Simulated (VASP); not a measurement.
# Match the bands to the compounds

TiS₂, ZrS₂ and HfS₂ in one structure type (P3̄m1), each from an r²SCAN calculation by VASP. They differ in one element alone, Ti, Zr and Hf, which stand in one column of the periodic table. Each panel has its zero at its own valence-band top.

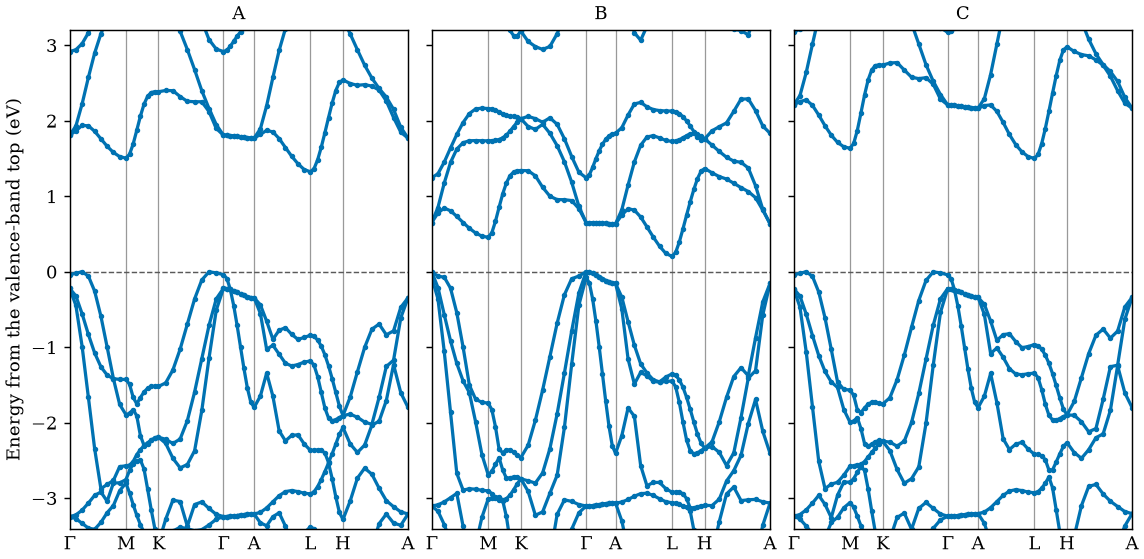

**Which panel shows which compound? The gap rises down the column in these runs.**

A is ZrS₂, B is TiS₂ and C is HfS₂.

```
compound  a (Å)  gap on the path (eV)      kind                                     valence top  conduction bottom
    TiS₂   3.41                  0.20  indirect                                               Γ                  L
    ZrS₂   3.66                  1.32  indirect  between Γ and M (about 22 % of the way from Γ)                  L
    HfS₂   3.63                  1.50  indirect  between Γ and M (about 22 % of the way from Γ)                  L
```

All three gaps are indirect on this path. Spin–orbit coupling is left out, which matters most for the heaviest of them.

Wall times of the underlying runs (VASP, SCF and bands, r2SCAN, 3 atoms, cutoff 350 eV), on shared hosts:

| formula | k-mesh | hardware | wall time |
| --- | --- | --- | --- |
| TiS2 | 9×9×4 | 4 MPI ranks of Intel Xeon Platinum 8259CL at 2.50GHz (Skylake/Cascade Lake) | 56 s |
| ZrS2 | 8×8×4 | 4 MPI ranks of Intel Xeon 6975P-C (Granite Rapids) | 24 s |
| HfS2 | 8×8×4 | 4 MPI ranks of AMD EPYC 7R43 (Zen 3) | 2.3 min |
